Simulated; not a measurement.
# What the image correction does: Br_i in Li₆MgBr₈

A Br interstitial, placed in a void with 7 neighbours (Br_i) in Li₆MgBr₈ (Fm3̄m), in a supercell of 60 atoms, by PBEsol. The same total energies are turned into formation energies twice: with the image charges screened by the host's static dielectric constant, and with the electronic dielectric constant.

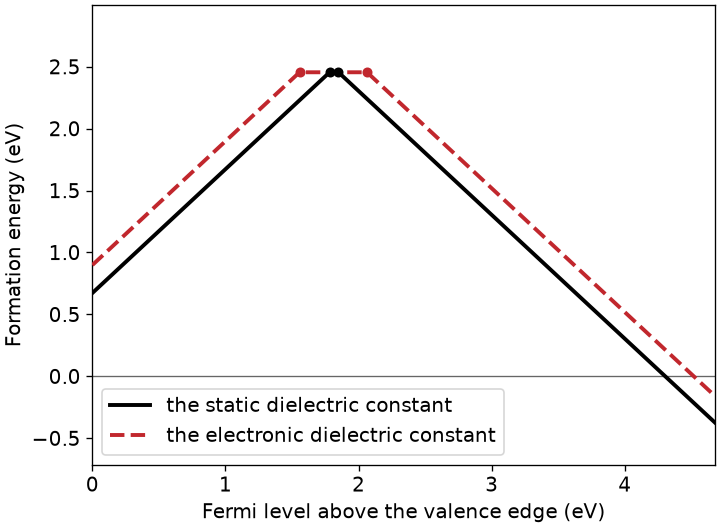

| charge state | static dielectric constant (eV) | the electronic dielectric constant (eV) | difference (eV) |
| --- | --- | --- | --- |
| +1 | 0.67 | 0.90 | 0.23 |
| 0 | 2.45 | 2.45 | 0.00 |
| −1 | 4.30 | 4.52 | 0.21 |

The ions were relaxed, so their share of the screening is missing; the state +1 shifts up by 0.23 eV, while the neutral one stays. ε(+1/0) moves from 1.78 to 1.56 eV above the valence edge. Energies are for the Fermi level at the valence edge, with pure elements as references.

Values given without a source come from calculations.

Wall times in the study that this comes from, which may hold more runs than are used here, all on 4 threads of Arm Neoverse V1, shared host:

| run | level | formula | atoms | charge | k-mesh | cutoff | runs | wall time |
| --- | --- | --- | --- | --- | --- | --- | --- | --- |
| relaxation of atoms | PBEsol | Li24Mg4Br33 | 61 | -1 | 1×1×1 | 420 eV | 1 | 83 s |
| relaxation of atoms | PBEsol, spin-polarised | Li24Mg4Br33 | 61 | 0 | 1×1×1 | 420 eV | 1 | 5.4 min |
| relaxation of atoms | PBEsol | Li24Mg4Br33 | 61 | +1 | 1×1×1 | 420 eV | 1 | 3.1 min |
| relaxation of atoms | PBEsol, spin-polarised | Li24Mg4Br33 | 61 | +1 | 1×1×1 | 420 eV | 1 | 5.3 min |
| relaxation of atoms | PBEsol | Li6MgBr8 | 60 | 0 | 1×1×1 | 420 eV | 1 | 18 s |
| SCF and bands | PBEsol | Li6MgBr8 | 15 | 0 | 5×5×5 | 420 eV | 2 | 22 s each |
| SCF, from a saved state | PBEsol | Li24Mg4Br33 | 61 | -1 | 2×2×2 | 420 eV | 1 | 1.9 min |
| SCF, from a saved state | PBEsol, spin-polarised | Li24Mg4Br33 | 61 | 0 | 2×2×2 | 420 eV | 3 | 3.8 to 5.4 min each |
| SCF and fields at the nuclei, from a saved state | PBEsol, spin-polarised | Li24Mg4Br33 | 61 | 0 | 2×2×2 | 420 eV | 1 | 4.2 min |
| SCF, from a saved state | PBEsol | Li24Mg4Br33 | 61 | +1 | 2×2×2 | 420 eV | 1 | 2.2 min |
| SCF and fields at the nuclei, from a saved state | PBEsol, spin-polarised | Li24Mg4Br33 | 61 | +1 | 2×2×2 | 420 eV | 1 | 4.2 min |
| SCF | PBEsol | Li6MgBr8 | 60 | 0 | 2×2×2 | 420 eV | 1 | 16 s |
| place-levels (post-processing) | PBEsol | Li24Mg4Br33 | 61 | 0 | – | – | 1 | 0.56 s |
| place-levels (post-processing) (altered settings) | PBEsol | Li24Mg4Br33 | 61 | 0 | – | – | 1 | 0.6 s |

Each time is that of one step. Some steps read the files of earlier runs, which need not all be listed here.
